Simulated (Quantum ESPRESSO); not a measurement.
# Migration path: V_S in Al₂HgS₄

An S vacancy in Al₂HgS₄ (Fd3̄m), in a supercell of 56 atoms with charge +2. A path for an S atom between two relaxed sites was found by the nudged elastic band method with three images, the highest of which climbs to the saddle (PBEsol, Quantum ESPRESSO). Points are images; the line only guides the eye.

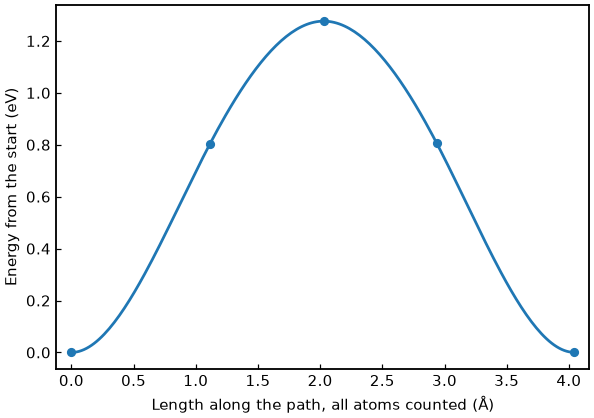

The barrier is 1.28 eV, the same both ways to within 0.01 eV. With an assumed attempt frequency of 10¹³ per second, that means about 1.4 hops per second at 500 K. Charged cells stand in a uniform background. Whether Al₂HgS₄ takes this structure at room conditions isn't tested here.

Unless a measurement is named, the values are calculated.

Run time: 2.1 h on 4 MPI ranks of Arm Neoverse V1, shared host (Quantum ESPRESSO's neb.x, nudged elastic band, PBEsol, Al16Hg8S31, 55 atoms, charge +2, cutoff 544.2 eV).

[This study's Quantum ESPRESSO runs used version 7.5.]
